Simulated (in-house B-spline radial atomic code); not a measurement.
**Nd⁹⁺: ionisation energy by several methods**

Which functional gets the ionisation energy of Nd⁹⁺ right? Each run solves Nd⁹⁺ and then the next ion ([Kr] 4d10 4f2 5s2).

The numbers are computed with in-house B-spline radial atomic code version 1 (Dirac-Coulomb, several functionals; spherical all-electron atom at the radial basis limit), except any that are marked as measured or tabulated.

### Step 1. What is computed

- element: neodymium (Z = 60)
- charge: +9
- electrons: 51
- configuration: [Kr] 4d10 4f2 5s2 5p1
- nucleus: Fermi, rms radius 4.912 fm

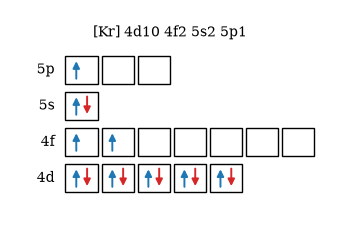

Outer shells as boxes.

The boxes only draw the filling; these runs are spin-restricted and spherical.

### Step 2. LDA (VWN5)

The run's settings:

```ini
Z = 60
electrons = 51.0
configuration = [Kr] 4d10 4f2 5s2 5p1
hamiltonian = dirac
method = lda,vwn
spin_polarised = False
nucleus = fermi
rms_radius = 4.9123
mass_number = 142
atomic_mass = 141.907728824
speed_of_light = 137.035999084
```

Results of the run (chosen fields of its result record, rounded):

```text
{
  "status": "converged",
  "scf [iteration, energy, orbital gradient]": [
    [1, -9558.3643029, 1.72],
    [2, -9585.99958156, 1.08],
    [3, -9600.45855542, 0.252],
    [4, -9601.37849288, 0.0565],
    [5, -9601.40856185, 0.0321],
    [6, -9601.42378434, 0.00448],
    [7, -9601.42391937, 0.0002],
    [8, -9601.42392006, 3.44e-06],
    [9, -9601.42392006, 1.4e-07]
  ],
  "energy [hartree]": {"total": -9601.42392006, "kinetic": 10352.5517944, "nuclear": -23200.3719558, "coulomb": 3457.61349451, "xc": -211.217253106},
  "breit [hartree]": {"gaunt": 9.267645, "retardation": -0.9702244, "frequency_dependence": -0.1104122},
  "qed [hartree]": {"self_energy": 6.408871, "uehling": -0.9738675, "wichmann_kroll": 0.0276141},
  "recoil [hartree]": 0.02431226,
  "total_with_corrections [hartree]": -9587.74998253,
  "orbitals [hartree, bohr; first row names the columns]": [
    ["name", "occ", "eps", "<r>", "<r^2>", "<1/r>", "r_max", "density_at_nucleus", "small_component", "breit_shift", "self_energy", "hyperfine_A/g_I (MHz)"],
    ["1s1/2", 2.0, -1597.0435, 0.023648, 0.00076107, 65.987, 0.015109, 183210.0, 0.049452, 4.4854, 2.6419, 72660000.0],
    ["2s1/2", 2.0, -262.64381, 0.10056, 0.011991, 15.62, 0.08573, 23248.0, 0.010802, 0.55047, 0.35194, 8850300.0],
    ["2p1/2", 2.0, -248.88487, 0.084247, 0.0087567, 15.61, 0.065089, 857.91, 0.010855, 0.86005, 0.0090812, 2797100.0],
    ["2p3/2", 4.0, -229.79581, 0.09066, 0.010008, 14.029, 0.07054, "-", 0.010158, 0.6197, 0.036218, 386200.0],
    ["3s1/2", 2.0, -61.083021, 0.26625, 0.081122, 5.657, 0.24422, 4869.3, 0.0033468, 0.1151, 0.07625, 1842700.0],
    ["3p1/2", 2.0, -55.189964, 0.2558, 0.076065, 5.5751, 0.23096, 197.73, 0.0032928, 0.17034, 0.0038598, 568710.0],
    ["3p3/2", 4.0, -51.37987, 0.26826, 0.083431, 5.1783, 0.2427, "-", 0.0030987, 0.12223, 0.0087943, 78375.0],
    ["3d3/2", 4.0, -41.069952, 0.23947, 0.067621, 5.0506, 0.194, "-", 0.0029809, 0.096791, -0.00064569, 38953.0],
    ["3d5/2", 6.0, -40.245576, 0.24337, 0.069696, 4.9505, 0.19731, "-", 0.0029248, 0.076345, 0.0015523, 15780.0],
    ["4s1/2", 2.0, -16.207633, 0.60354, 0.41103, 2.3723, 0.564, 1160.9, 0.0010633, 0.027711, 0.018138, 438760.0],
    ["4p1/2", 2.0, -13.971778, 0.61815, 0.43441, 2.2719, 0.57068, 45.549, 0.00099671, 0.03813, 0.00086205, 127760.0],
    ["4p3/2", 4.0, -13.122231, 0.64535, 0.47308, 2.14, 0.59552, "-", 0.0009316, 0.026921, 0.0019465, 17493.0],
    ["4d3/2", 4.0, -9.4221021, 0.68523, 0.54248, 1.9361, 0.60873, "-", 0.00078854, 0.017619, -0.00010193, 7352.6],
    ["4d5/2", 6.0, -9.2682326, 0.69435, 0.55673, 1.9042, 0.61672, "-", 0.00077171, 0.013566, 0.00030912, 2968.9],
    ["4f5/2", 0.85714, -4.9464516, 0.81609, 0.8005, 1.5073, 0.61914, "-", 0.00050198, 0.0049517, -5.082e-05, 913.64],
    ["4f7/2", 1.1429, -4.9247393, 0.82073, 0.80927, 1.4978, 0.6229, "-", 0.0004971, 0.0034829, 3.9033e-05, 498.16],
    ["5s1/2", 2.0, -5.8644262, 1.2995, 1.8793, 1.0417, 1.2333, 268.22, 0.00030883, 0.0064765, 0.0041886, 101340.0],
    ["5p1/2", 0.33333, -5.1256381, 1.3829, 2.1337, 0.97138, 1.3067, 10.021, 0.00027704, 0.0082877, 0.0001885, 27959.0],
    ["5p3/2", 0.66667, -4.938081, 1.4307, 2.2825, 0.93175, 1.3563, "-", 0.00026364, 0.0059305, 0.00043427, 3908.9]
  ],
  "sum_r [bohr^k]": {"-1": 386.6808, "1": 22.89775, "2": 18.1159},
  "density_at_nucleus [bohr^-3]": 427728.5,
  "radius_at_0.001 [bohr]": 2.596,
  "radius_enclosing [bohr]": {"0.5": 0.3154, "0.9": 0.9532, "0.99": 1.752},
  "slater [hartree]": {
    "F0(4f5/2,4f5/2)": 1.1167,
    "F2(4f5/2,4f5/2)": 0.54994,
    "F4(4f5/2,4f5/2)": 0.34907,
    "F0(4f5/2,4f7/2)": 1.1134,
    "F2(4f5/2,4f7/2)": 0.54853,
    "F4(4f5/2,4f7/2)": 0.3482,
    "G2(4f5/2,4f7/2)": 0.54748,
    "G4(4f5/2,4f7/2)": 0.34757,
    "G6(4f5/2,4f7/2)": 0.25123,
    "F0(4f5/2,5p1/2)": 0.76547,
    "G2(4f5/2,5p1/2)": 0.13689,
    "F0(4f5/2,5p3/2)": 0.74499,
    "F2(4f5/2,5p3/2)": 0.27231,
    "G2(4f5/2,5p3/2)": 0.12214,
    "G4(4f5/2,5p3/2)": 0.10169,
    "F0(4f7/2,4f7/2)": 1.1102,
    "F2(4f7/2,4f7/2)": 0.54715,
    "F4(4f7/2,4f7/2)": 0.34736,
    "F6(4f7/2,4f7/2)": 0.25108,
    "F0(4f7/2,5p1/2)": 0.76456,
    "G4(4f7/2,5p1/2)": 0.11308,
    "F0(4f7/2,5p3/2)": 0.74414,
    "F2(4f7/2,5p3/2)": 0.27334,
    "G2(4f7/2,5p3/2)": 0.12351,
    "G4(4f7/2,5p3/2)": 0.10266,
    "F0(5p1/2,5p1/2)": 0.64861,
    "F0(5p1/2,5p3/2)": 0.63731,
    "G2(5p1/2,5p3/2)": 0.34505,
    "F0(5p3/2,5p3/2)": 0.62686,
    "F2(5p3/2,5p3/2)": 0.34183
  },
  "ionisation_energy [hartree]": 5.28871693,
  "ionisation_energy_with_corrections [hartree]": 5.28522952
}
```

Run time: 2.4 s. Hardware: 1 thread, shared host.

The run also solves the next ion with the same method; the record keeps the difference, ionisation_energy. radius_at_0.001 is where the density falls to 0.001 electrons per bohr³.

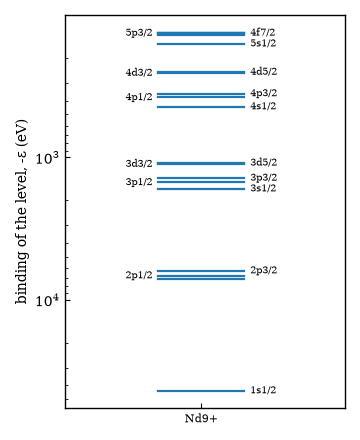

Orbital energies of this run on a logarithmic scale.

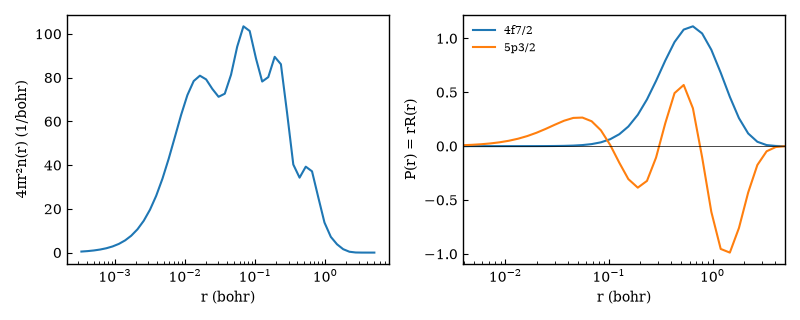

Radial density (left) and the radial functions of 4f7/2, 5p3/2 (right).

On the record's full grid the radial density has clear maxima near r = 0.016, 0.068, 0.19, 0.53 bohr.

X-ray form factor of the spherical density:

```
sinθ/λ (1/Å)  f (electrons)
           0         51.000
         0.1         49.707
         0.2         46.277
         0.3         41.729
         0.4         37.024
         0.6         29.000
         0.8         23.309
           1         19.537
         1.4         15.146
         1.8         11.932
         2.5          7.616
           4          4.508
           6          2.683
```

### Step 3. BLYP

Settings: those of step 2 with these lines changed.

```diff
@@ -4,3 +4,3 @@
 hamiltonian = dirac
-method = lda,vwn
+method = b88,lyp
 spin_polarised = False
```

Result record:

```text
{
  "status": "converged",
  "scf [iteration, energy, orbital gradient]": [
    [1, -9566.10812756, 1.71],
    [2, -9594.01599776, 1.04],
    [3, -9608.24420114, 0.25],
    [4, -9609.16194491, 0.0577],
    [5, -9609.19111063, 0.0317],
    [6, -9609.20663661, 0.00414],
    [7, -9609.2067363, 0.000159],
    [8, -9609.20673684, 4.63e-06],
    [9, -9609.20673684, 7.85e-08]
  ],
  "energy [hartree]": {"total": -9609.20673684, "kinetic": 10363.9371559, "nuclear": -23212.3398284, "coulomb": 3458.27768053, "xc": -219.081744866},
  "breit [hartree]": {"gaunt": 9.280511, "retardation": -0.9709426, "frequency_dependence": -0.1106488},
  "qed [hartree]": {"self_energy": 6.424168, "uehling": -0.9763998, "wichmann_kroll": 0.02767819},
  "recoil [hartree]": 0.02433957,
  "total_with_corrections [hartree]": -9595.50803161,
  "orbitals [hartree, bohr; first row names the columns]": [
    ["name", "occ", "eps", "<r>"],
    ["1s1/2", 2.0, -1598.8202, 0.023629],
    ["2s1/2", 2.0, -262.87731, 0.10048],
    ["2p1/2", 2.0, -249.01226, 0.084208],
    ["2p3/2", 4.0, -229.89184, 0.090623],
    ["3s1/2", 2.0, -61.129809, 0.26593],
    ["3p1/2", 2.0, -55.203947, 0.25559],
    ["3p3/2", 4.0, -51.386446, 0.26802],
    ["3d3/2", 4.0, -41.05486, 0.23935],
    ["3d5/2", 6.0, -40.229659, 0.24324],
    ["4s1/2", 2.0, -16.215254, 0.60328],
    ["4p1/2", 2.0, -13.967336, 0.61809],
    ["4p3/2", 4.0, -13.12087, 0.64502],
    ["4d3/2", 4.0, -9.407806, 0.68513],
    ["4d5/2", 6.0, -9.2545119, 0.69416],
    ["4f5/2", 0.85714, -4.9228617, 0.81687],
    ["4f7/2", 1.1429, -4.901235, 0.82152],
    ["5s1/2", 2.0, -5.8429366, 1.302],
    ["5p1/2", 0.33333, -5.104577, 1.388],
    ["5p3/2", 0.66667, -4.920031, 1.4366]
  ],
  "sum_r [bohr^k]": {"-1": 386.8803, "1": 22.90295, "2": 18.14347},
  "ionisation_energy [hartree]": 5.27072955,
  "ionisation_energy_with_corrections [hartree]": 5.26724593
}
```

Wall time 2.1 s (1 thread, shared host).

### Step 4. exchange-only LDA

Settings: those of step 3 with these lines changed.

```diff
@@ -4,3 +4,3 @@
 hamiltonian = dirac
-method = b88,lyp
+method = lda,
 spin_polarised = False
```

Result record:

```text
{
  "status": "converged",
  "scf [iteration, energy, orbital gradient]": [
    [1, -9553.22611721, 1.71],
    [2, -9580.59979, 1.08],
    [3, -9595.07371651, 0.252],
    [4, -9595.99009266, 0.056],
    [5, -9596.01959256, 0.0319],
    [6, -9596.03466814, 0.00451],
    [7, -9596.03481, 0.0002],
    [8, -9596.0348107, 3.52e-06],
    [9, -9596.0348107, 1.38e-07]
  ],
  "energy [hartree]": {"total": -9596.0348107, "kinetic": 10351.0810924, "nuclear": -23197.750774, "coulomb": 3456.41748014, "xc": -205.782609254},
  "breit [hartree]": {"gaunt": 9.266376, "retardation": -0.970031, "frequency_dependence": -0.1103989},
  "qed [hartree]": {"self_energy": 6.408672, "uehling": -0.973841, "wichmann_kroll": 0.02761336},
  "recoil [hartree]": 0.02429476,
  "total_with_corrections [hartree]": -9582.36212547,
  "orbitals [hartree, bohr; first row names the columns]": [
    ["name", "occ", "eps", "<r>"],
    ["1s1/2", 2.0, -1596.9129, 0.023648],
    ["2s1/2", 2.0, -262.53594, 0.10056],
    ["2p1/2", 2.0, -248.77469, 0.08425],
    ["2p3/2", 4.0, -229.68685, 0.090662],
    ["3s1/2", 2.0, -60.988596, 0.26627],
    ["3p1/2", 2.0, -55.094855, 0.25582],
    ["3p3/2", 4.0, -51.285572, 0.26828],
    ["3d3/2", 4.0, -40.974444, 0.2395],
    ["3d5/2", 6.0, -40.150318, 0.2434],
    ["4s1/2", 2.0, -16.123597, 0.60368],
    ["4p1/2", 2.0, -13.88809, 0.61834],
    ["4p3/2", 4.0, -13.039077, 0.64558],
    ["4d3/2", 4.0, -9.3401494, 0.68569],
    ["4d5/2", 6.0, -9.1864824, 0.69483],
    ["4f5/2", 0.85714, -4.8685042, 0.81844],
    ["4f7/2", 1.1429, -4.8469066, 0.82313],
    ["5s1/2", 2.0, -5.7990998, 1.302],
    ["5p1/2", 0.33333, -5.06263, 1.3865],
    ["5p3/2", 0.66667, -4.8763818, 1.4347]
  ],
  "sum_r [bohr^k]": {"-1": 386.6371, "1": 22.91833, "2": 18.16526},
  "ionisation_energy [hartree]": 5.22691151,
  "ionisation_energy_with_corrections [hartree]": 5.2234399
}
```

Run time: 2.1 s. Hardware: 1 thread, shared host.

### Step 5. LDA (PW92)

Settings: those of step 4 with these lines changed.

```diff
@@ -4,3 +4,3 @@
 hamiltonian = dirac
-method = lda,
+method = lda,pw
 spin_polarised = False
```

Result record:

```text
{
  "status": "converged",
  "scf [iteration, energy, orbital gradient]": [
    [1, -9558.34302473, 1.72],
    [2, -9585.97656992, 1.08],
    [3, -9600.43588041, 0.252],
    [4, -9601.35581481, 0.0565],
    [5, -9601.38587914, 0.0321],
    [6, -9601.40110121, 0.00448],
    [7, -9601.40123625, 0.0002],
    [8, -9601.40123694, 3.44e-06],
    [9, -9601.40123694, 1.4e-07]
  ],
  "energy [hartree]": {"total": -9601.40123694, "kinetic": 10352.5519283, "nuclear": -23200.3675689, "coulomb": 3457.60883402, "xc": -211.194430366},
  "breit [hartree]": {"gaunt": 9.267647, "retardation": -0.9702248, "frequency_dependence": -0.1104122},
  "qed [hartree]": {"self_energy": 6.408871, "uehling": -0.9738675, "wichmann_kroll": 0.0276141},
  "recoil [hartree]": 0.02431218,
  "total_with_corrections [hartree]": -9587.72729712,
  "orbitals [hartree, bohr; first row names the columns]": [
    ["name", "occ", "eps", "<r>"],
    ["1s1/2", 2.0, -1597.0434, 0.023648],
    ["2s1/2", 2.0, -262.64355, 0.10056],
    ["2p1/2", 2.0, -248.88463, 0.084247],
    ["2p3/2", 4.0, -229.79556, 0.09066],
    ["3s1/2", 2.0, -61.08266, 0.26625],
    ["3p1/2", 2.0, -55.189608, 0.2558],
    ["3p3/2", 4.0, -51.379508, 0.26826],
    ["3d3/2", 4.0, -41.0696, 0.23947],
    ["3d5/2", 6.0, -40.245223, 0.24337],
    ["4s1/2", 2.0, -16.207203, 0.60354],
    ["4p1/2", 2.0, -13.971348, 0.61815],
    ["4p3/2", 4.0, -13.121801, 0.64535],
    ["4d3/2", 4.0, -9.421675, 0.68524],
    ["4d5/2", 6.0, -9.2678058, 0.69435],
    ["4f5/2", 0.85714, -4.9460422, 0.8161],
    ["4f7/2", 1.1429, -4.9243304, 0.82075],
    ["5s1/2", 2.0, -5.8641254, 1.2995],
    ["5p1/2", 0.33333, -5.1253669, 1.3829],
    ["5p3/2", 0.66667, -4.9378269, 1.4307]
  ],
  "sum_r [bohr^k]": {"-1": 386.6808, "1": 22.8979, "2": 18.11634},
  "ionisation_energy [hartree]": 5.2884624,
  "ionisation_energy_with_corrections [hartree]": 5.2849752
}
```

Run time: 2.1 s. Hardware: 1 thread, shared host.

### Step 6. relativistic LDA

Settings: those of step 5 with these lines changed.

```diff
@@ -4,3 +4,3 @@
 hamiltonian = dirac
-method = lda,pw
+method = lda_x_rel,vwn
 spin_polarised = False
```

Result record:

```text
{
  "status": "converged",
  "scf [iteration, energy, orbital gradient]": [
    [1, -9543.30382613, 1.71],
    [2, -9570.81181754, 1.08],
    [3, -9585.11250156, 0.252],
    [4, -9586.02275047, 0.0564],
    [5, -9586.05310039, 0.0319],
    [6, -9586.06807057, 0.00482],
    [7, -9586.06826337, 0.000201],
    [8, -9586.06826411, 4.8e-06],
    [9, -9586.06826411, 1.41e-07]
  ],
  "energy [hartree]": {"total": -9586.06826411, "kinetic": 10305.5309854, "nuclear": -23149.4176407, "coulomb": 3453.39217903, "xc": -195.573787801},
  "qed [hartree]": {"self_energy": 6.363059, "uehling": -0.9663236, "wichmann_kroll": 0.02740874},
  "recoil [hartree]": 0.02429151,
  "orbitals [hartree, bohr; first row names the columns]": [
    ["name", "occ", "eps", "<r>"],
    ["1s1/2", 2.0, -1588.6675, 0.023725],
    ["2s1/2", 2.0, -261.6045, 0.10082],
    ["2p1/2", 2.0, -248.09227, 0.084439],
    ["2p3/2", 4.0, -229.18294, 0.090824],
    ["3s1/2", 2.0, -60.889278, 0.2668],
    ["3p1/2", 2.0, -55.059901, 0.25622],
    ["3p3/2", 4.0, -51.282085, 0.26862],
    ["3d3/2", 4.0, -41.037015, 0.23967],
    ["3d5/2", 6.0, -40.216138, 0.24356],
    ["4s1/2", 2.0, -16.167041, 0.6046],
    ["4p1/2", 2.0, -13.948363, 0.61894],
    ["4p3/2", 4.0, -13.10536, 0.64602],
    ["4d3/2", 4.0, -9.4205924, 0.68547],
    ["4d5/2", 6.0, -9.2672236, 0.69456],
    ["4f5/2", 0.85714, -4.9518657, 0.8154],
    ["4f7/2", 1.1429, -4.9301199, 0.82004],
    ["5s1/2", 2.0, -5.8555781, 1.3013],
    ["5p1/2", 0.33333, -5.1209824, 1.3842],
    ["5p3/2", 0.66667, -4.9347244, 1.4317]
  ],
  "sum_r [bohr^k]": {"-1": 385.8315, "1": 22.91677, "2": 18.14306},
  "ionisation_energy [hartree]": 5.28471459
}
```

Wall time 2.1 s (1 thread, shared host).

### Step 7. AM05

Settings: those of step 6 with these lines changed.

```diff
@@ -4,3 +4,3 @@
 hamiltonian = dirac
-method = lda_x_rel,vwn
+method = am05
 spin_polarised = False
```

Result record:

```text
{
  "status": "converged",
  "scf [iteration, energy, orbital gradient]": [
    [1, -9558.71267504, 1.71],
    [2, -9586.5577475, 1.07],
    [3, -9600.79551496, 0.249],
    [4, -9601.71233463, 0.0569],
    [5, -9601.7426666, 0.0322],
    [6, -9601.75806338, 0.00438],
    [7, -9601.75818329, 0.000182],
    [8, -9601.75818392, 4.94e-06],
    [9, -9601.75818392, 1.49e-07]
  ],
  "energy [hartree]": {"total": -9601.75818392, "kinetic": 10353.3829191, "nuclear": -23201.2959319, "coulomb": 3457.71498367, "xc": -211.560154748},
  "breit [hartree]": {"gaunt": 9.267825, "retardation": -0.9699995, "frequency_dependence": -0.1104013},
  "qed [hartree]": {"self_energy": 6.411339, "uehling": -0.9742856, "wichmann_kroll": 0.02762419},
  "recoil [hartree]": 0.02431648,
  "total_with_corrections [hartree]": -9588.0817666,
  "orbitals [hartree, bohr; first row names the columns]": [
    ["name", "occ", "eps", "<r>"],
    ["1s1/2", 2.0, -1597.1419, 0.023645],
    ["2s1/2", 2.0, -262.65586, 0.10055],
    ["2p1/2", 2.0, -248.84986, 0.084253],
    ["2p3/2", 4.0, -229.76531, 0.090664],
    ["3s1/2", 2.0, -61.082874, 0.26617],
    ["3p1/2", 2.0, -55.178243, 0.25576],
    ["3p3/2", 4.0, -51.36784, 0.2682],
    ["3d3/2", 4.0, -41.058498, 0.23944],
    ["3d5/2", 6.0, -40.234098, 0.24333],
    ["4s1/2", 2.0, -16.207103, 0.60358],
    ["4p1/2", 2.0, -13.967226, 0.61825],
    ["4p3/2", 4.0, -13.119654, 0.64533],
    ["4d3/2", 4.0, -9.4163493, 0.68515],
    ["4d5/2", 6.0, -9.2627767, 0.69421],
    ["4f5/2", 0.85714, -4.9359357, 0.81534],
    ["4f7/2", 1.1429, -4.9142274, 0.81996],
    ["5s1/2", 2.0, -5.846532, 1.2991],
    ["5p1/2", 0.33333, -5.1066456, 1.3828],
    ["5p3/2", 0.66667, -4.9195171, 1.4306]
  ],
  "sum_r [bohr^k]": {"-1": 386.6962, "1": 22.89355, "2": 18.10543},
  "ionisation_energy [hartree]": 5.26723612,
  "ionisation_energy_with_corrections [hartree]": 5.26375285
}
```

It took 2.1 s on 1 thread, shared host.

### Step 8. The ladder

| method | rung | total energy (hartree) | ΔSCF (eV) | −ε highest (eV) | ΔSCF less tabulated (eV) |
| --- | --- | --- | --- | --- | --- |
| LDA (VWN5) | LDA | -9601.4239 | 143.91 | 134.01 (4f7/2) | -8.09 |
| exchange-only LDA | LDA | -9596.0348 | 142.23 | 131.89 (4f7/2) | -9.77 |
| LDA (PW92) | LDA | -9601.4012 | 143.91 | 134.00 (4f7/2) | -8.09 |
| relativistic LDA | LDA | -9586.0683 | 143.80 | 134.16 (4f7/2) | -8.20 |
| BLYP | GGA | -9609.2067 | 143.42 | 133.37 (4f7/2) | -8.58 |
| AM05 | GGA | -9601.7582 | 143.33 | 133.72 (4f7/2) | -8.67 |

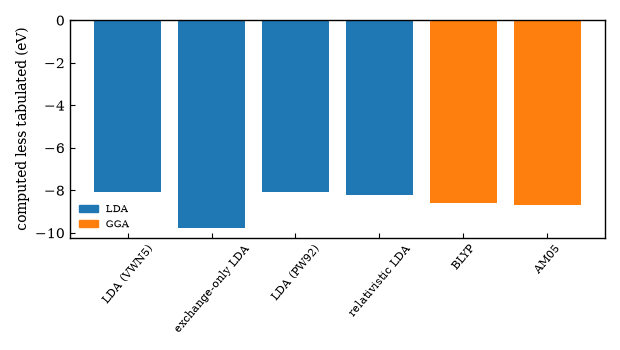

Error of each method against the tabulated value; one colour a rung.

**Reading.** Against the tabulated ionisation energy, 152 ± 8 eV (tabulated theoretical; NIST Atomic Spectra Database), the best here is LDA (VWN5) (-8.09 eV) and the worst exchange-only LDA (-9.77 eV, or 6.4 %). The table's own uncertainty is as large as these misses, so the order means little. All methods miss on the same side by much the same amount, which points to something that they share, not to the functionals. Open shells are averaged spherically here, while tables refer to the lowest levels. ΔSCF removes a 5p electron, which is not the highest level in every run, so the two columns can refer to different electrons.

What each method cost (CPU seconds, one thread, shared host; runs marked * also made radial tables):

| method | CPU time | miss (eV) |
| --- | --- | --- |
| LDA (PW92) | 2.1 s | -8.09 |
| exchange-only LDA | 2.1 s | -9.77 |
| relativistic LDA | 2.1 s | -8.20 |
| BLYP | 2.1 s | -8.58 |
| AM05 | 2.1 s | -8.67 |
| LDA (VWN5)* | 2.4 s | -8.09 |
